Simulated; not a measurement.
# The self-interstitial F_i (8-fold void) in LiF (Fm-3m) at charge +1, part 2 of 2

Aim: the structure, spin and electronic states of F_i (8-fold void) in LiF (Fm-3m) with charge +1. The model is a cell of 54 host atoms with 1 F put in.

Plane-wave PAW DFT, PBEsol and HSE06; relaxation and single points of a defect supercell at fixed charge in a uniform background.

So far: Starting point; Geometry, PBEsol.

## (2) Geometry, PBEsol (continued)

Level of this step: plane-wave PAW DFT, PBEsol; relaxation of all atoms of a supercell at fixed charge in a uniform background; PAW set soft_1.

The steps of the relaxation:

```csv
step,energy less that of the first step (eV),largest force component (eV/Å)
1,0.0000,3.5178
2,-2.6912,1.7781
3,-4.0665,1.4916
4,-4.7865,1.4197
5,-5.1984,0.8463
6,-5.4364,0.5329
7,-5.6196,0.1288
8,-5.6448,0.0987
9,-5.6464,0.0250
10,-5.6469,0.0143
11,-5.6424,0.1917
12,-5.6473,0.0151
13,-5.6480,0.0253
14,-5.6478,0.0889
15,-5.6480,0.0344
16,-5.6503,0.0079
17,-5.6503,0.0074
18,-5.6506,0.0524
19,-5.6134,0.2891
20,-5.6524,0.0075
```

Relaxation steps 11, 14, 19 were tried and not accepted.

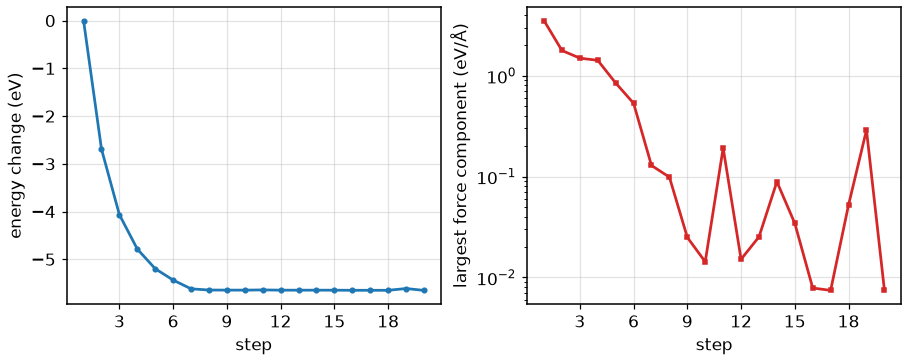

Energy and largest force along the relaxation.

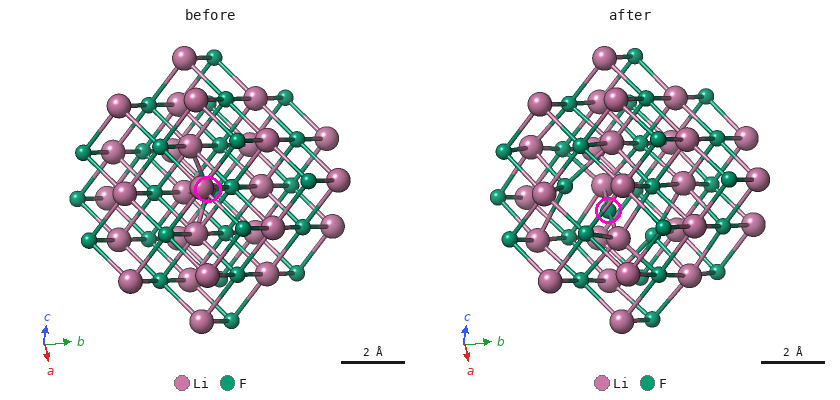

Before and after: the atoms that start within 5 Å of the centre. F55, which moves most, is ringed if it is among them.

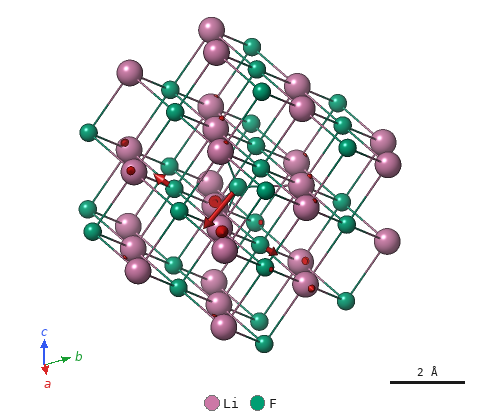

Displacements in the relaxation from the typed sites near the centre, exaggerated, the mean shift taken out; the longest in the cell stands for 0.99 Å.

The atoms that moved most (Å, from the sites as typed, ahead of the random displacement, the mean shift of all atoms taken out):

```
atom      dx      dy      dz  length
 F55  -0.984   0.060  -0.060   0.987
 F12   0.018   0.281  -0.281   0.398
Li35   0.023   0.265   0.290   0.393
Li17   0.015  -0.290  -0.265   0.393
 F16   0.018  -0.195   0.195   0.276
Li25   0.019   0.173   0.074   0.190
 Li7   0.017  -0.074  -0.173   0.189
Li21   0.019   0.059   0.149   0.161
```

The largest force component ends at 0.0075 eV/Å, within the tolerance of 0.02 eV/Å. The energy fell by 5.65 eV, counted from the randomly displaced start.

Neighbours of F55 at the end:

```csv
atom,distance (Å)
F12,1.729
F16,1.777
Li17,1.812
Li35,1.812
Li29,2.482
Li13,2.483
F28,2.487
F54,2.487
F10,2.488
F18,2.488
```

## (3) Relaxing the atoms, HSE06

A change of functional changes the forces, most of all where a carrier localises, so the structure is relaxed again under HSE06.

The sampling is now the zone centre alone.

qp1.hrelax/input.yaml

```yaml
crystal:
  checkpoint: "../qp1.relax_smeared.run"
  host: checkpoint
total_charge: 1
basis:
  ecutwfc: 420
  xc_grid: 2
hamiltonian:
  xc: hse06
  pseudopotentials: { kind: paw, paw: { folder: soft_1 } }
kpoints:
  mp_grid: { grid: [1, 1, 1] }
scf:
  occupations: { method: fermi_dirac, width: 0.01 }
  max_iter: 100
output:
  forces: true
  charged_corrections:
    epsilon: 2.09
    static_epsilon: 9.46
    defect_position: [0.083333, 0.75, 0.75]
relax:
  f_tol: 0.03
  max_steps: 40
  escape_saddle: false
checkpoint:
  read: "../qp1.relax_smeared.run"
  write: "../qp1.hrelax.run"
  compress: false
  write_wavefunctions: true
  write_every: 100000
```

Command:

```sh
$ dft run input.yaml --threads 8 --pin off --max-ram 18841MiB --backend cpu --events-out ev --progress --plain --runs-dir out
```

Numbers of over 12 decimals in the logs are rounded to 6 here.

Log:

```text
[...]
Warning: checkpoint.read: hamiltonian.xc differs: saved pbesol, current hse06; the SCF iterates under this deck's functional from the saved state
crystal.checkpoint: the structure is that of <dir>, a `relax` run, at its step 20: its result, under pbesol at a charge of 1 e; 55 atoms read, 0 with a starting moment; this deck's functional is hse06; crystal.structure_sha256 for this input is
exact exchange: scf.exx.singularity resolves to wigner_seitz, which cuts the screened interaction at the faces of the exchange supercell's Wigner-Seitz cell, so that each pair interacts once, at the shortest of its separations (the periodic images that this [...]
[...]
Crystal: 55 atoms, lattice volume = 434.138 Å³
Basis set: ecut = 420 eV, 8441 PW (Γ), exchange–correlation on 120×120×120 points (8 copies of the dense FFT grid, shifted against one another)
Bands: 193, of which v1, the nominal top of the filled ones, is band 138 counted from 1 (137 counted from 0)
Symmetry: 1 space group operations
[...]
k-points: 1
[...]
SCF iter   7: F=-28241.655687 eV  HF=-28241.655687 eV  |F-HF|=6.97e-9  |Δ(HF+E_count)|=   1.81e-8  Δρ=1.60e-6  dr2=8.46e-9  ethr=5.83e-11  ⟨swp⟩=3.0  Hψ=411  notcnv=0
SCF 1 converged in 7 iterations: F = -28241.655687 eV  dr2 = 8.46e-9
[...]
Exchange kernel: α = 0.2500, screened, ω = 0.2079 Å⁻¹, Wigner–Seitz truncation, v(0) = 756.1773 eV·Å³, q-mesh 1×1×1, nearest image of the exchange supercell L = 8.50 Å, pair-density grid 36×36×36, without the augmentation charges, whose exchange is taken in [...]
Frozen-core exchange: fock
[...]
SCF iter  11: F=-28238.995518 eV  HF=-28238.995572 eV  |F-HF|=5.40e-5  |Δ(HF+E_count)|=   5.14e-5  Δρ=6.80e-5  dr2=1.64e-5  ethr=1.54e-9  ⟨swp⟩=4.0  Hψ=419  notcnv=0
SCF 2 stopped early in 11 iterations: F = -28238.995518 eV  dr2 = 1.64e-5
  Residual-converged pass: ⟨swp⟩=3.0  Hψ=370  notcnv=0  max |occ|·‖R‖ = 5.8e-6 eV (tolerance 6.7e-6 eV)  dr2=1.64e-5  dr2_onsite=8.33e-7  max |Δocc| = 0.0e0
hybrid outer 1: dexx = +8.022e-2 eV, tail = 1.60e-4 eV
SCF iter   1: F=—  HF=-28238.997075 eV  |F-HF|=—  |Δ(HF+E_count)|=         —  Δρ=4.87e-5  dr2=4.19e-6  ethr=2.91e-7  ⟨swp⟩=6.0  Hψ=486  notcnv=0
[...]
SCF iter   5: F=-28238.997078 eV  HF=-28238.997078 eV  |F-HF|=2.92e-8  |Δ(HF+E_count)|=   5.86e-8  Δρ=4.28e-6  dr2=4.68e-8  ethr=1.07e-10  ⟨swp⟩=3.0  Hψ=343  notcnv=0
SCF 3 converged in 5 iterations: F = -28238.997078 eV  dr2 = 4.68e-8
[...]
hybrid outer 2: dexx = +2.625e-6 eV, tail = 1.30e-7 eV, Δε = 2.83e-3 eV (about 9.54e-5 eV left of the loop's levels), ΔF = 1.31e-2 eV/Å (tail 1.52e-3)
relax step   1: F+E_penalty+E_count = -28238.99707812 eV  Δ(F+E_penalty+E_count) = +0.000e0 eV  max|allowed force component| = 5.894e-1 eV/Å  Δτ_max = 0.0000 Å  (23 SCF iters, accepted)
[...]
relax step   2: F+E_penalty+E_count = -28239.03307412 eV  Δ(F+E_penalty+E_count) = -3.600e-2 eV  max|allowed force component| = 4.370e-1 eV/Å  Δτ_max = 0.0257 Å  (13 SCF iters, dr2 threshold 2.17e-5 eV, accepted)
relax step   3: F+E_penalty+E_count = -28239.06228495 eV  Δ(F+E_penalty+E_count) = -2.921e-2 eV  max|allowed force component| = 1.176e-1 eV/Å  Δτ_max = 0.0727 Å  (19 SCF iters, dr2 threshold 1.19e-5 eV, accepted)
relax step   4: F+E_penalty+E_count = -28239.07395184 eV  Δ(F+E_penalty+E_count) = -1.167e-2 eV  max|allowed force component| = 1.951e-2 eV/Å  Δτ_max = 0.0285 Å  (17 SCF iters, dr2 threshold 1.00e-6 eV, accepted)
[...]
relax step   5: F+E_penalty+E_count = -28239.07395184 eV  Δ(F+E_penalty+E_count) = -4.820e-9 eV  max|allowed force component| = 1.942e-2 eV/Å  Δτ_max = 0.0000 Å  (4 SCF iters, accepted)
hybrid SCF converged: 2 outer / 4 inner (+0 warm-up), last move |dexx| = 1.49e-10 eV, tail = 2.60e-9 eV
Stability not checked: this state was not tested for a lower state beside it, because the functional holds exact exchange (a hybrid, or Hartree-Fock), whose exchange loop this test does not read (fock_operator; see scf.lower_state_search)
Free energy (F): -28239.073952 eV
[...]
Internal energy: -28239.073952 eV  (E = F + TS)
E sigma→0 (E₀):  -28239.073952 eV
Fermi energy:    1.224524 eV
[...]
--- Forces (eV/Å), atoms counted from 1 ---
  atom   1  Li     0.00644763     0.00198589    -0.00085444
  atom   2  F     -0.00029163    -0.00768128     0.00760969
  [... 2 atoms left out ...]
  atom   5  Li     0.00238941    -0.01009942     0.01045578
  [... 6 atoms left out ...]
  atom  12  F     -0.00009079     0.01305309    -0.01298727
  atom  13  Li     0.01573674     0.01052305    -0.01021455
  [... 2 atoms left out ...]
  atom  16  F      0.00015391    -0.00931411     0.00935122
  atom  17  Li     0.00077457    -0.01238922     0.00013432
  atom  18  F     -0.01725651    -0.01309606    -0.01668148
  [... 16 atoms left out ...]
  atom  35  Li    -0.00155373    -0.00029362     0.01222769
  [... 1 atom left out ...]
  atom  37  Li     0.00665040     0.00093810    -0.00178162
  [... 16 atoms left out ...]
  atom  54  F     -0.01551965     0.01567258     0.01227589
  atom  55  F      0.00003138     0.00827709    -0.00791032
  max |Σ_I F_I| component: 6.84e-5 eV/Å
--- Charged-cell corrections in eV (Makov–Payne, q = +1.000 e, ε = 9.460) ---
[...]
E_corr1          = +0.290309  (monopole, q²α_M/2εL)
[...]
--- Band table (eV) ---
[...]
guard bands above this table: 18 of the run's 193 bands. The solve was not asked for them (output.publish_guard_bands: true or output.eigenvalues: true publishes all)
--- Relaxed structure (5 steps of the walk, 5 accepted, 0 SCFs on fresh bases) ---
  F+E_penalty+E_count = -28239.07395184 eV   max|allowed force component| = 1.942e-2 eV/Å
  atoms:
    - { symbol: Li, position: [0.002246, -0.001566, -0.000911] }
    - { symbol: F, position: [0.166454, 0.167369, 0.167788] }
    [... 2 atoms left out ...]
    - { symbol: Li, position: [-0.007653, 0.010308, 0.672982] }
    [... 6 atoms left out ...]
    - { symbol: F, position: [0.166453, 0.463612, 0.871544] }
    - { symbol: Li, position: [-0.009825, 0.674330, 0.013301] }
    [... 2 atoms left out ...]
    - { symbol: F, position: [0.166461, 0.858830, 0.476311] }
    - { symbol: Li, position: [-0.048314, 0.669076, 0.665859] }
    - { symbol: F, position: [0.171339, 0.834214, 0.834985] }
    [... 16 atoms left out ...]
    - { symbol: Li, position: [0.381153, 0.669367, 0.666152] }
    [... 1 atom left out ...]
    - { symbol: Li, position: [0.668287, -0.001566, -0.000908] }
    [... 16 atoms left out ...]
    - { symbol: F, position: [0.827590, 0.834200, 0.834976] }
    - { symbol: F, position: [0.166462, 0.656468, 0.678669] }
```

Elapsed: 60 s, on 8 threads of Arm Neoverse V2, shared host; peak memory 0.99 GiB.

Relaxation path:

```
step  energy less that of the first step (eV)  largest force component (eV/Å)
   1                                   0.0000                          0.5894
   2                                  -0.0360                          0.4370
   3                                  -0.0652                          0.1176
   4                                  -0.0769                          0.0195
   5                                  -0.0769                          0.0194
```

The atoms that moved most (Å):

```
atom      dx      dy      dz  length
 F12   0.000  -0.062   0.062   0.087
 F16   0.000   0.042  -0.042   0.060
Li25  -0.001  -0.007  -0.034   0.034
 Li7   0.001   0.033   0.007   0.034
Li21  -0.001  -0.030  -0.015   0.033
 Li3   0.001   0.015   0.030   0.033
Li29  -0.029   0.006  -0.006   0.030
Li13   0.029   0.005  -0.006   0.030
```

The largest force component ends at 0.0194 eV/Å, within the tolerance of 0.03 eV/Å. The energy fell by 0.08 eV.

Neighbours of F55 at the end:

```csv
atom,distance (Å)
F12,1.639
F16,1.720
Li17,1.829
Li35,1.830
F28,2.484
F54,2.484
F10,2.485
F18,2.485
Li29,2.510
Li13,2.510
```

## (4) Single point on the relaxed structure

This run also reports how far each state near the gap is spread.

qp1.hyb/input.yaml

```yaml
crystal:
  checkpoint: "../qp1.hrelax.run"
  host: checkpoint
total_charge: 1
basis:
  ecutwfc: 420
  xc_grid: 2
hamiltonian:
  xc: hse06
  pseudopotentials: { kind: paw, paw: { folder: soft_1 } }
kpoints:
  mp_grid: { grid: [1, 1, 1] }
scf:
  occupations: { method: fermi_dirac, width: 0.01 }
  max_iter: 100
output:
  forces: true
  charged_corrections:
    epsilon: 2.09
    static_epsilon: 9.46
    defect_position: [0.083333, 0.75, 0.75]
  eigenvalues: true
  eigenstates: { localisation: true }
  populations: true
checkpoint:
  read: "../qp1.hrelax.run"
  write: "../qp1.hyb.run"
  compress: false
  write_wavefunctions: false
  write_every: 100000
```

Log:

```text
[...]
Crystal: 55 atoms, lattice volume = 434.138 Å³
Basis set: ecut = 420 eV, 8441 PW (Γ), exchange–correlation on 120×120×120 points (8 copies of the dense FFT grid, shifted against one another)
Bands: 193, of which v1, the nominal top of the filled ones, is band 138 counted from 1 (137 counted from 0)
Symmetry: 1 space group operations
[...]
k-points: 1
[...]
Stability of the state it starts from, as read at its close in the unpolarized treatment: not read, because the functional holds exact exchange (a hybrid, or Hartree-Fock), whose exchange loop this test does not read (fock_operator)
[...]
Frozen-core exchange: fock
[...]
SCF iter   2: F=-28239.073952 eV  HF=-28239.073952 eV  |F-HF|=1.05e-8  |Δ(HF+E_count)|=   1.30e-9  Δρ=1.70e-6  dr2=1.10e-8  ethr=3.36e-12 (applied; sched 1.07e-12)  ⟨swp⟩=3.0  Hψ=347  notcnv=0
SCF 1 converged in 2 iterations: F = -28239.073952 eV  dr2 = 1.10e-8
[...]
atom  37  Li     0.00665067     0.00093799    -0.00178152
  [... 16 atoms left out ...]
  atom  54  F     -0.01551588     0.01567349     0.01227109
  atom  55  F      0.00003144     0.00830716    -0.00794044
  max |Σ_I F_I| component: 4.01e-5 eV/Å
--- Charged-cell corrections in eV (Makov–Payne, q = +1.000 e, ε = 2.090 of the electrons, 9.460 with the ions) ---
[...]
E_corr1          = +1.314032  (monopole, q²α_M/2εL)
  F Makov-Payne    = n/a  (the rows are of the electrons' constant alone; dft place-levels tells what screens the charge)
[...]
--- Band table (eV) ---
[...]
--- Löwdin populations: 55 sites ---
  site symbol       q [e]
     0     Li      2.2060
     1      F      7.6895
  [... 2 atoms left out ...]
     4     Li      2.2041
  [... 6 atoms left out ...]
    11      F      7.2926
    12     Li      2.2030
  [... 2 atoms left out ...]
    15      F      7.3823
    16     Li      2.1979
    17      F      7.7407
  [... 16 atoms left out ...]
    34     Li      2.1979
  [... 1 atom left out ...]
    36     Li      2.2060
  [... 16 atoms left out ...]
    53      F      7.7407
    54      F      7.0489
  spilling = 0.004601 (of n_electrons = 276.000000)
[key lines of the parts left out:]
Free energy (F): -28239.073952 eV
Fermi energy:    1.224523 eV
```

Run time: 10 s. Hardware: 8 threads; peak memory 0.99 GiB.

In the SCF lines HF is the Harris–Foulkes energy and dr2 the Hartree energy of the density residual, in eV; the loop may stop once dr2 is under the threshold and the program's other checks hold. Hψ counts applications of the Hamiltonian.

From eigenstates.tsv, first k-point; energies on the run's zero. The participation number counts the atoms that a state is spread over, of 55; bands count from 0.

```
spin  band  energy (eV)  occupation  participation  largest share on  share
both   132       -0.471        2.00           13.9               F46   0.12
both   133       -0.452        2.00           14.6               F32   0.08
both   134       -0.449        2.00           13.2               F36   0.12
both   135       -0.406        2.00           24.8                F4   0.05
both   136       -0.404        2.00           26.5               F20   0.05
both   137       -0.390        2.00           25.3               F46   0.05
both   138        2.835        0.00            3.2               F55   0.42
both   139       11.312        0.00           54.0              Li13   0.02
both   140       12.759        0.00           42.2               F12   0.05
both   141       12.814        0.00           41.7                F2   0.04
both   142       12.867        0.00           42.9              Li53   0.05
```

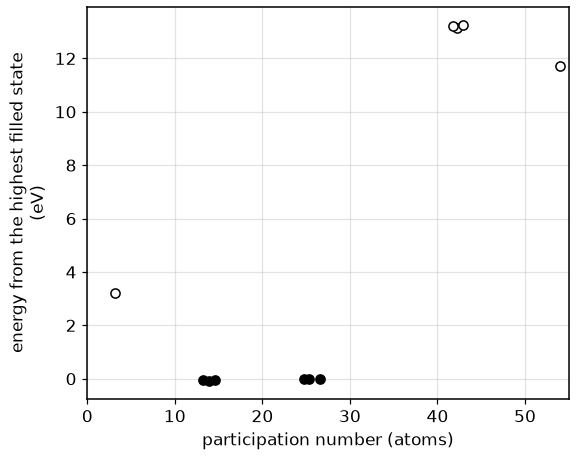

States next to the filling edge at the first k-point: energy against spread. Filled marks are occupied, open marks empty.

Under HSE06 at the zone centre alone, the highest filled state is spread over 25 of 55 atoms, and the lowest empty one, 3.23 eV above it, is spread over 3 of 55 atoms.

Löwdin populations of the atoms near the centre, and their excess over far atoms of the same element, which can also hold differences between inequivalent host sites (the log counts sites from 0):

```csv
atom,distance from the centre (Å),electrons,excess
F55,1.00,7.049,-0.687
F54,1.77,7.741,0.005
F18,1.78,7.741,0.005
Li5,1.81,2.204,-0.002
Li13,1.83,2.203,-0.003
F16,1.90,7.382,-0.354
F12,2.00,7.293,-0.443
Li17,2.07,2.198,-0.008
```

## (5) Single point

The energy is taken again at one point at (¼, ¼, ¼), on the same structure.

The sampling is now one point at (¼, ¼, ¼).

qp1.hybq/input.yaml, as its differences from qp1.hyb/input.yaml of step 4:

```diff
@@ -11,3 +11,3 @@
 kpoints:
-  mp_grid: { grid: [1, 1, 1] }
+  mp_grid: { grid: [1, 1, 1], shift: [0.25, 0.25, 0.25] }
 scf:
@@ -22,7 +22,5 @@
   eigenvalues: true
-  eigenstates: { localisation: true }
-  populations: true
 checkpoint:
   read: "../qp1.hrelax.run"
-  write: "../qp1.hyb.run"
+  write: "../qp1.hybq.run"
   compress: false
```

Log:

```text
[...]
Warning: kpoints.mp_grid.shift: disabling space-group detection — at a shift other than 0 and half a step a hybrid functional's run that is held to the crystal's symmetry can end above its lowest state, and by default nothing tells of it, so the full k-mesh [...]
[...]
Crystal: 55 atoms, lattice volume = 434.138 Å³
Basis set: ecut = 420 eV, 8441 PW (Γ), exchange–correlation on 120×120×120 points (8 copies of the dense FFT grid, shifted against one another)
Bands: 193, of which v1, the nominal top of the filled ones, is band 138 counted from 1 (137 counted from 0)
Symmetry: 1 space group operations
k-points: 1
[...]
SCF iter   5: F=-28241.821319 eV  HF=-28241.821353 eV  |F-HF|=3.39e-5  |Δ(HF+E_count)|=   1.10e-4  Δρ=1.31e-4  dr2=4.07e-5  ethr=1.68e-7  ⟨swp⟩=6.0  Hψ=370  notcnv=0
SCF 1 stopped early in 5 iterations: F = -28241.821319 eV  dr2 = 4.07e-5
[...]
Frozen-core exchange: fock
[...]
Internal energy: -28239.290494 eV  (E = F + TS)
E sigma→0 (E₀):  -28239.290494 eV
Fermi energy:    1.206390 eV
[...]
--- Forces (eV/Å), atoms counted from 1 ---
  atom   1  Li     0.00567853     0.00239160    -0.00030701
  atom   2  F     -0.00029331    -0.00772719     0.00765807
  [... 2 atoms left out ...]
  atom   5  Li     0.00041437    -0.00913589     0.01088329
  [... 6 atoms left out ...]
  atom  12  F     -0.00009249     0.00563225    -0.00556840
  atom  13  Li     0.01379463     0.01115987    -0.00910531
  [... 2 atoms left out ...]
  atom  16  F      0.00015747    -0.00436361     0.00440090
  atom  17  Li    -0.00320225    -0.01145857     0.00144559
  atom  18  F     -0.01356608    -0.01181506    -0.01578151
  [... 16 atoms left out ...]
  atom  35  Li     0.00240942    -0.00159986     0.01130205
  [... 1 atom left out ...]
  atom  37  Li     0.00692913     0.00075334    -0.00202030
  [... 16 atoms left out ...]
  atom  54  F     -0.01499637     0.01703386     0.01376318
  atom  55  F      0.00002893     0.01100894    -0.01064340
  max |Σ_I F_I| component: 4.08e-5 eV/Å
[...]
E_corr1          = +1.314032  (monopole, q²α_M/2εL)
[...]
--- Band table (eV) ---
[...]
[key lines of the parts left out:]
Free energy (F): -28239.290494 eV
```

Wall time 47 s (8 threads); peak memory 1.3 GiB; 5.8 min of CPU time.

Under HSE06 at one point at (¼, ¼, ¼) the largest force component on this structure is 0.02 eV/Å. Filled and empty levels lie 3.26 eV apart.

From the caveats of place-levels on the HSE06 run of this state at one point at (¼, ¼, ¼), each cut to its opening words:

- charge +1: how wide its charge is, is not read beside other atoms or cores, and a band state would take no correction
- charge +1: its displacements don't fall off away from the defect: farther atoms stand 0.02 Å off the host's places

## (6) Results

* charge: +1
* total moment: none, the run has no spin polarisation
* energy gained in the first finished relaxation of this state as set up: 5.65 eV, from the start as set up
* largest displacement from the places given at the start (HSE06): 1.01 Å, counted against the far atoms
* neighbours of F55 (HSE06): F 1.64, F 1.72, Li 1.83, Li 1.83, F 2.48, F 2.48, F 2.48, F 2.48, Li 2.51, Li 2.51 Å
* correction by place-levels, image charge and alignment (HSE06): 0.53 eV
* highest filled state at the first k-point: spread over 25 of 55 atoms
* lowest empty state at the first k-point: 3.23 eV above it, spread over 3 of 55 atoms

**Reading.** At charge +1 the cell relaxes by 5.65 eV from its start (a figure that depends in part on that start) in its first finished relaxation; after the last one (HSE06) atoms stand up to 1.01 Å from the places given at the start; at the first k-point the highest filled state is spread over 25 of 55 atoms and the lowest empty one lies 3.23 eV above it. place-levels (HSE06) holds charge +1 at 0 μB, and puts (+1/0) at 1.45 eV above the valence top, with a gap of 11.55 eV. The energy fell by 5.652 eV from the randomly displaced start; against the sites as typed, F55 ends farthest off, by 0.99 Å, once the mean shift is taken out. F55 ends 1.00 Å from where it was put, so the defect's name tells the start alone. Under HSE06, from the first step to the last the energy fell by 0.077 eV, and the largest move was 0.09 Å (F12). Fixed occupations did not converge here, and a width of 0.01 eV did. What this leaves open: one k-point off the zone centre stands for the whole zone; the images are only 8.5 Å apart.

[Logs are printed without paths, hosts, clocks, repeated set-up lines and the standing remarks that a program may print on its own settings, such as how far it seeks lower states.]

[Hosts, paths, dates, database ids (printed as entryN), source tags and the programs' standing remarks are cut or masked in the printed files.]

[A defect's name tells the site on which it was built; relaxed atoms can leave that site.]

[For some hosts the program warned that the k-mesh of the response run may be too coarse for force constants and the static dielectric constant; such warnings are not shown here.]
